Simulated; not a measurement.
**Electron–phonon renormalisation of the gap of MgO**

How does the gap of MgO change when the atoms vibrate? The cell was relaxed beforehand at this level; its volume lies 2.8 % under that of the starting entry.

Method: DFT PBEsol, scalar-relativistic, plane waves, PAW.

## Step 1: The starting structure

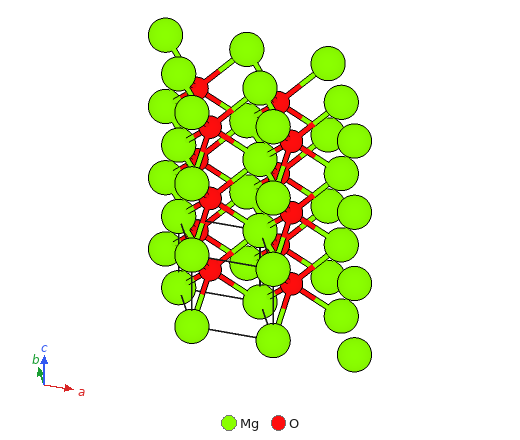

Start, viewed from a free direction; magnesium green, oxygen red. 2×2×3 cells are drawn. Bonds to atoms that aren't drawn are left out. Some periodic images of atoms are drawn too.

## Step 2: Tight relaxation

The runs that follow take small differences, which need a base closer to rest than an ordinary relaxation gives.

The input, input.yaml:

```yaml
crystal:
  lattice:
    - [2.9089386924, -2.858e-07, 0.0]
    - [-1.4544690987, 2.5192149486, 0.0]
    - [0.0, 0.0, 2.6572080746]
  atoms:
    - { symbol: Mg, position: [0.0, 0.0, 0.0] }
    - { symbol: O, position: [0.3333333333, 0.6666666667, 0.5] }
kpoints:
  mp_grid: { grid: [9, 9, 8] }
hamiltonian:
  xc: pbesol
scf:
  occupations: { method: fixed }
output:
  forces: true
  stress: true
  eigenvalues: true
relax:
  adjacent_minimum: "off"
  f_tol: 0.001
  max_steps: 60
  cell: { stress_tol: 0.01 }
```

Launch:

```bash
> dft run input.yaml --threads 16 --pin off --max-ram 61440MiB --backend cuda --events-out ev --progress --plain --runs-dir out --max-vram 78GiB
```

Numbers of over 12 decimals in the logs are rounded to 6 here.

Log:

```text
Engine: dft, aarch64-unknown-linux-gnu
Pseudopotentials: kind: paw
Pseudopotential: Mg, paw, valence charge 10, recommended cutoff 420 eV (normal), Mg.paw
Pseudopotential: O, paw, valence charge 6, recommended cutoff 420 eV (normal), O.paw
Functional definition: PBEsol
  exchange = pbesol_x
  correlation = pbesol_c
device memory: the entry about to start is reckoned to put 1.0 GiB on a device that reports 179.9 GiB free (of which the cap on the GPU budget leaves the run 78.0 GiB)
GPU FFT provider: cuFFT
GPU libraries: cuBLAS 13.8.1, cuFFT 12.4.0, cuSOLVER 12.3.2
GPU matrix products: emulated (plane waves: as basis.precision tells), large ones in fixed point in workspaces of 1.00 GiB
Crystal: 2 atoms, lattice volume = 19.473 Å³
Basis set: ecut = 420 eV, 393 PW (Γ), exchange–correlation on 40×40×36 points (8 copies of the dense FFT grid, shifted against one another)
Bands: 12, of which v1, the nominal top of the filled ones, is band 8 counted from 1 (7 counted from 0)
Symmetry: 12 space group operations
Space group: P-6m2 (ITA 187), of the structure as read, at distance tolerance 2.7e-5 Å
k-points: 60 of 648 (time reversal used)
Non-local potential: Mg, projectors of the file, l = 0: 3, l = 1: 2, l = 2: 1
Non-local potential: O, projectors of the file, l = 0: 2, l = 1: 2, l = 2: 1
PAW form: soft (Blöchl's): semilocal exchange-correlation on the pseudo side does not see the compensation charge
PAW frozen core: Mg, regenerated for the run's functional, and the local potential with it (the file was generated under x = pbe(κ = 0.804, μ = 0.219515), c = pbe(β = 0.066725))
PAW frozen core: O, regenerated for the run's functional, and the local potential with it (the file was generated under x = pbe(κ = 0.804, μ = 0.219515), c = pbe(β = 0.066725))
PAW one-centre angular grid: Mg, 110 points (default); XC on 64 Gauss nodes
PAW one-centre angular grid: O, 110 points (default); XC on 64 Gauss nodes
Initial density: superposition of atomic densities (neutral atoms: chi_scale 0, normalization atom), corrected by the library's trained network
Initial wavefunctions: pseudopotential atomic-orbital guess
GPU buffer pool allocated for 7200 grid points (all kernels)
GPU transforms: local potential and band sums: pruned to the plane-wave sphere, on 20×20×18
Functional: x = pbesol(κ = 0.804, μ = 0.123457), c = pbesol(β = 0.046)
SCF iter   1: F=—  HF=-2475.199122 eV  |F-HF|=—  |Δ(HF+E_count)|=         —  Δρ=1.56e-2  dr2=3.98e-2  ethr=1.77e-3  ⟨swp⟩=4.1  Hψ=3856  notcnv=0  defer=94
preconditioner: auto → none  [insulator: Δε(μ)=2.975 eV  Ē_g=17.706 eV  n_scr=8 (ndim 8)  ℏωp=23.8 eV  f_vac=0.000  ε∞_Penn≈2.8]
SCF iter   2: F=—  HF=-2475.190463 eV  |F-HF|=—  |Δ(HF+E_count)|=   8.66e-3  Δρ=8.30e-3  dr2=8.96e-3  ethr=2.49e-4  ⟨swp⟩=2.2  Hψ=1482  notcnv=0  defer=119
SCF iter   3: F=—  HF=-2475.187774 eV  |F-HF|=—  |Δ(HF+E_count)|=   2.69e-3  Δρ=9.54e-4  dr2=7.59e-5  ethr=5.60e-5  ⟨swp⟩=2.0  Hψ=1006  notcnv=0  defer=119
SCF iter   4: F=—  HF=-2475.187789 eV  |F-HF|=—  |Δ(HF+E_count)|=   1.49e-5  Δρ=1.52e-4  dr2=1.78e-6  ethr=4.75e-7  ⟨swp⟩=2.0  Hψ=1154  notcnv=0  defer=97
iter 5 did not close the SCF: its close was put off for the readings that it lacked (scf_convergence_deferred on its scf_iter line)
SCF iter   5: F=-2475.187791 eV  HF=-2475.187791 eV  |F-HF|=2.03e-8  |Δ(HF+E_count)|=   1.68e-6  Δρ=1.53e-5  dr2=1.75e-8  ethr=1.11e-8  ⟨swp⟩=2.8  Hψ=1175  notcnv=0  defer=118
SCF iter   6: F=-2475.187791 eV  HF=-2475.187791 eV  |F-HF|=7.84e-10  |Δ(HF+E_count)|=   1.52e-8  Δρ=2.68e-6  dr2=3.95e-10  ethr=1.09e-10  ⟨swp⟩=4.6  Hψ=3231  notcnv=0
SCF 1 converged in 6 iterations: F = -2475.187791 eV  dr2 = 3.95e-10
  greatest PAW one-centre occupation: 1.000 electrons in one spin orbital (limit 2), on the Mg atom at site 0 (counted from 0), in its partial waves of l = 0
relax step   1: F+E_penalty+E_count = -2475.18779080 eV  Δ(F+E_penalty+E_count) = +0.000e0 eV  max|allowed force component| = 2.920e-17 eV/Å  Δτ_max = 0.0000 Å  P = -0.007 GPa  Ω = 19.473 Å³  (6 SCF iters, dr2 threshold 1.00e-7 eV, accepted)
device memory: the entry about to start is reckoned to put 1.0 GiB on a device that reports 179.9 GiB free (of which the cap on the GPU budget leaves the run 78.0 GiB)
GPU FFT provider: cuFFT
GPU libraries: cuBLAS 13.8.1, cuFFT 12.4.0, cuSOLVER 12.3.2
GPU matrix products: emulated (plane waves: as basis.precision tells), large ones in fixed point in workspaces of 1.00 GiB
Initial density: handed on by an earlier stage of this run
Initial wavefunctions: pseudopotential atomic-orbital guess (no wavefunctions were taken with the density)
GPU buffer pool allocated for 7200 grid points (all kernels)
GPU transforms: local potential and band sums: pruned to the plane-wave sphere, on 20×20×18
iter 1 solved again at ethr=6.02e-9 eV; its pass at ethr=3.10e-3 eV (dr2=9.63e-7 eV) is discarded
SCF iter   1: F=—  HF=-2475.187811 eV  |F-HF|=—  |Δ(HF+E_count)|=         —  Δρ=3.13e-6  dr2=4.22e-10  ethr=6.02e-9  ⟨swp⟩=3.3  Hψ=5959  notcnv=0  defer=119
preconditioner: auto → none  [insulator: Δε(μ)=3.142 eV  Ē_g=17.835 eV  n_scr=8 (ndim 8)  ℏωp=23.8 eV  f_vac=0.000  ε∞_Penn≈2.8]
SCF iter   2: F=—  HF=-2475.187791 eV  |F-HF|=—  |Δ(HF+E_count)|=   1.99e-5  Δρ=1.73e-6  dr2=2.05e-10  ethr=2.63e-12  ⟨swp⟩=3.1  Hψ=1415  notcnv=0  defer=119
SCF iter   3: F=—  HF=-2475.187791 eV  |F-HF|=—  |Δ(HF+E_count)|=  2.12e-10  Δρ=8.39e-7  dr2=4.71e-11  ethr=1.28e-12  ⟨swp⟩=2.1  Hψ=915  notcnv=0  defer=119
SCF iter   4: F=—  HF=-2475.187791 eV  |F-HF|=—  |Δ(HF+E_count)|=  7.09e-11  Δρ=4.06e-7  dr2=2.23e-11  ethr=2.94e-13 (applied; sched 1.00e-12)  ⟨swp⟩=2.0  Hψ=913  notcnv=0  defer=119
SCF iter   5: F=-2475.187791 eV  HF=-2475.187791 eV  |F-HF|=4.55e-13  |Δ(HF+E_count)|=  4.55e-13  Δρ=5.03e-8  dr2=2.02e-13  ethr=1.00e-12  ⟨swp⟩=6.0  Hψ=3745  notcnv=0
SCF 2 converged in 5 iterations: F = -2475.187791 eV  dr2 = 2.02e-13
relax step   2: F+E_penalty+E_count = -2475.18779080 eV  Δ(F+E_penalty+E_count) = +3.092e-11 eV  max|allowed force component| = 2.920e-17 eV/Å  Δτ_max = 0.0000 Å  P = -0.007 GPa  Ω = 19.473 Å³  stress off target by 7.01e-3 GPa  SCF on the basis re-selected at this cell (its energy is not comparable with the rows above)  (5 SCF iters)
basis re-selected at this cell: Δ(F+E_penalty+E_count) = +3.092e-11 eV, ΔP = -0.000 GPa vs the last step (what re-selecting the basis moved, of the pressure what is left beyond the Pulay correction that the steps carried, after the strain that the cell walked since its last selection, with what the two solves' SCF thresholds leave and, on support functions, any second-order correction that the steps lacked; it is no  [...]
SCF converged after 5 iterations
Free energy (F): -2475.187791 eV
Harris-Foulkes:  -2475.187791 eV  (|F-HF|=4.55e-13)
Internal energy: -2475.187791 eV  (E = F + TS)
E sigma→0 (E₀):  -2475.187791 eV
Fermi energy:    8.137430 eV
--- Per-component energies (eV) ---
  E_band       = -300.160403
  E_kinetic    = 254.304364
  E_local      = -1640.494619  (includes V_loc(G=0)·N_el)
  E_nonlocal   = 143.825395
  E_hartree    = 568.585408
  E_xc         = -103.665715
  E_vxc        = -133.560825  (∫ρ·V_xc dr)
  E_paw        = -433.086216  (= ΣΔE_a)
  E_vpaw       = -61.408007  (= ΣTr[D̂ρ^β])
  E_aug_tail   = 0.002485  (compensation charges beyond the density's cutoff)
  E_ewald      = -1264.753043
  E_core_change = 0.094150  (= ΣΔE_core)
  E_smearing   = -0.000000  (= −TS)
  E_closure    = -0.000000  (closes the sum)
  Σ components = -2475.187791   (vs F -2475.187791, Δ=0.00e0)
--- Forces (eV/Å), atoms counted from 1 ---
  atom   1  Mg     0.00000000    -0.00000000     0.00000000
  atom   2  O     -0.00000000     0.00000000     0.00000000
  max |Σ_I F_I| component: 5.26e-17 eV/Å
--- Stress (GPa, compression-positive) ---
       -0.007010       0.000000       0.000000
        0.000000      -0.007010       0.000000
        0.000000       0.000000      -0.006161
  P = ⅓ Tr σ = -0.0067 GPa (-0.067 kbar)
--- Band table (eV; the first three rows and the last of 60) ---
  k-point 0: bands = [... 4 lower, -9.3668, 7.5293, 7.5293, 7.7233, 11.2789, 19.9589, 23.8756, 23.8756]
  k-point 1: bands = [... 4 lower, -9.2170, 6.6007, 7.6016, 7.6016, 12.1326, 20.1189, 24.0725, 24.0725]
  k-point 2: bands = [... 4 lower, -8.8267, 4.7050, 7.7814, 7.7814, 13.5791, 19.8743, 24.6377, 24.6377]
  k-point 59: bands = [... 4 lower, -7.3408, 4.5142, 5.5552, 5.5691, 14.4304, 18.8570, 21.7944, 22.9688]
--- Relaxed structure (1 steps of the walk, 1 accepted, 1 SCFs on fresh bases) ---
  F+E_penalty+E_count = -2475.18779080 eV   max|allowed force component| = 2.920e-17 eV/Å   (the final SCF, on the basis selected at the relaxed cell)
  cell:  # Å, volume = 19.4727 Å³
    - [2.908939, -2.8579419154923647e-7, 0.0]
    - [-1.454469, 2.519215, 0.0]
    - [0.0, 0.0, 2.6572080746]
  atoms:
    - { symbol: Mg, position: [0.0, -3.7007434155248937e-17, 0.0] }
    - { symbol: O, position: [0.333333, 0.666667, 0.500000] }
```

The job ended after 2 s (1 × NVIDIA GB200 with 16 threads of Arm Neoverse V2, shared host; peak memory 0.98 GiB).

Little changed from the start: no atom moved by 0.005 Å and no cell edge by 0.1 %.

A gap read on the k-mesh alone can miss the band edges.

This step gave:

```yaml
free_energy: -2475.1878 eV
pressure: -0.006727 GPa
energy_per_atom: -1237.5939 eV
volume_per_atom: 9.736 Å³/atom
vbm_k: 0.3333, 0.3333, 0
cbm_k: 0, 0, 0
gap_on_the_ground_state_mesh: 3.141 eV
direct_gap_on_the_ground_state_mesh: 3.556 eV
```

## Step 3: Curvature at the band edges

The curvature is taken from levels at small steps around each extremum, in 13 directions and at two step lengths.

input.yaml, the sections that differ from step 2:

```yaml
scf:
  occupations: { method: gaussian, width: 0.01 }
  n_extra_bands: 8
output:
  eigenvalues: true
  eigenstates:
    kpoints:
      - [0.0, 0.0, 0.0]
      - [0.003703776, -0.001851888, 0.0]
      - [0.0, 0.003207564, 0.0]
      - [0.0, 0.0, 0.003383262]
      - [0.002618965, 0.000958608, 0.0]
      - [0.002618965, -0.003577573, 0.0]
      - [0.002618965, -0.001309482, 0.002392328]
      - [0.002618965, -0.001309482, -0.002392328]
      [... 151 more points cut here ...]
checkpoint:
  read: start.run
  write: ck
  compress: false
  write_wavefunctions: false
  write_every: 100000
# crystal, kpoints, hamiltonian: as in step 2
# relax: removed
```

Log:

```text
Warning: checkpoint.read: basis.xc_grid differs: saved 2, current 1 (points along each axis for each point of the dense box; where the key is left out runs that use forces, runs that use the stress, dielectric runs by a finite field, finite-displacement phonons, runs of phonons.displacement_patterns under a GGA or a meta-GGA, phonons by method: dfpt, dielectric runs by the response, runs on support functions, runs on [...]
[...]
GPU FFT provider: cuFFT
GPU libraries: cuBLAS 13.8.1, cuFFT 12.4.0, cuSOLVER 12.3.2
[...]
Crystal: 2 atoms, lattice volume = 19.473 Å³
Basis set: ecut = 420 eV, 393 PW (Γ)
Bands: 16, of which v1, the nominal top of the filled ones, is band 8 counted from 1 (7 counted from 0)
Symmetry: 12 space group operations
[...]
k-points: 60 of 648 (time reversal used)
[...]
GPU buffer pool allocated for 7200 grid points (all kernels)
[...]
SCF iter   1: F=—  HF=-2475.187803 eV  |F-HF|=—  |Δ(HF+E_count)|=         —  Δρ=1.68e-6  dr2=3.47e-10  ethr=3.19e-8  ⟨swp⟩=3.1  Hψ=7887  notcnv=0
eigensolver tolerance schedule: the retry pair's looser diagonalisation over-reported the residual by 14715.97 of it (diagonalisation noise at 0.18 of the residual, at the tolerance the schedule requests for it); recorded, not acted on — ethr = c·dr2/N_el stays at c = 1.0e-1
[...]
SCF iter   6: F=-2475.187803 eV  HF=-2475.187803 eV  |F-HF|=4.55e-13  |Δ(HF+E_count)|=  9.09e-13  Δρ=7.33e-10  dr2=6.00e-17  ethr=1.00e-12  ⟨swp⟩=1.0  Hψ=2160  notcnv=0
SCF 1 converged in 6 iterations: F = -2475.187803 eV  dr2 = 6.00e-17
[...]
NSCF: frozen V_eff on 159 k-points, pencils in batches of 32, up to order 76
SCF converged after 6 iterations
Free energy (F): -2475.187803 eV
[...]
Internal energy: -2475.187803 eV  (E = F + TS)
E sigma→0 (E₀):  -2475.187803 eV
Fermi energy:    9.708201 eV
[...]
--- Band table (eV; the first three rows and the last of 60) ---
  k-point 0: bands = [... 4 lower, -9.3668, 7.5293, 7.5293, 7.7233, 11.2790, 19.9590, 23.8757, 23.8757, ... 4 higher]
  k-point 1: bands = [... 4 lower, -9.2169, 6.6007, 7.6016, 7.6016, 12.1327, 20.1190, 24.0726, 24.0726, ... 4 higher]
  k-point 2: bands = [... 4 lower, -8.8267, 4.7051, 7.7814, 7.7814, 13.5791, 19.8744, 24.6378, 24.6378, ... 4 higher]
  k-point 59: bands = [... 4 lower, -7.3408, 4.5143, 5.5552, 5.5691, 14.4304, 18.8570, 21.7945, 22.9689, ... 4 higher]
```

The job ended after 1 s (1 × NVIDIA GB200 with 16 threads; peak memory 0.95 GiB; 1.8 s of CPU time).

In the SCF lines HF is the Harris–Foulkes energy and dr2 the Hartree energy of the density residual, in eV; the loop may stop once dr2 is under the threshold and the program's other checks hold. Hψ counts applications of the Hamiltonian.

Numbers from this step:

```
gap                             : 3.142 eV
gap on the ground-state mesh    : 3.142 eV
least direct gap at the extrema : 3.556 eV
```

Principal masses from central differences at 0.008 and 0.03 1/Å; none where several bands meet, where no mass tensor could be fitted or where the gap at the point is too small for a parabola. Band extrema:

```csv
band,point,k1,k2,k3,valleys in the zone,degeneracy,E - E_VBM (eV),direct gap there (eV),m1 (m_e),m2 (m_e),m3 (m_e),DOS mass of one valley (m_e),conductivity mass (m_e),non-parabolicity (1/eV)
conduction,"(0,0,0)",0,0,0,1,1,3.142,3.556,0.289,0.309,0.309,0.302,0.302,-
valence,"(0.33,0.33,0)",0.3333,0.3333,0,2,1,0,8.507,0.461,12,12,4.05,1.29,-
valence,"(0,0,-0.5)",0,0,-0.5,1,2,-0.0853,8.512,-,-,-,-,-,-
```

Cartesian directions of the cell. Directional masses, by row:

```csv
band,point,branch from the edge,offset from the edge (eV),m along 100 (m_e),m along 010 (m_e),m along 001 (m_e),m along 110 (m_e),m along 101 (m_e),m along 011 (m_e),m along 111 (m_e)
conduction,"(0,0,0)",1,0,0.309,0.309,0.289,0.309,0.299,0.299,0.302
valence,"(0.33,0.33,0)",1,0,12,12,0.461,12,0.889,0.889,1.29
valence,"(0,0,-0.5)",1,0,2.86,2.86,3.87,2.86,3.29,3.29,3.13
valence,"(0,0,-0.5)",2,0,0.534,0.534,3.87,0.534,0.938,0.938,0.749
```

The refined gap is 3.142 eV, within a few meV of the value on the ground-state mesh.

(Part 1 of 3 ends here.)

[Launcher and loader lines and one remark on files are left out of these logs.]

[Logs are printed without paths, hosts, clocks, repeated set-up lines and the standing remarks that a program may print on its own settings, such as how far it seeks lower states.]

[Hosts, paths, dates, database ids (printed as entryN), source tags and the programs' standing remarks are cut or masked in the printed files.]
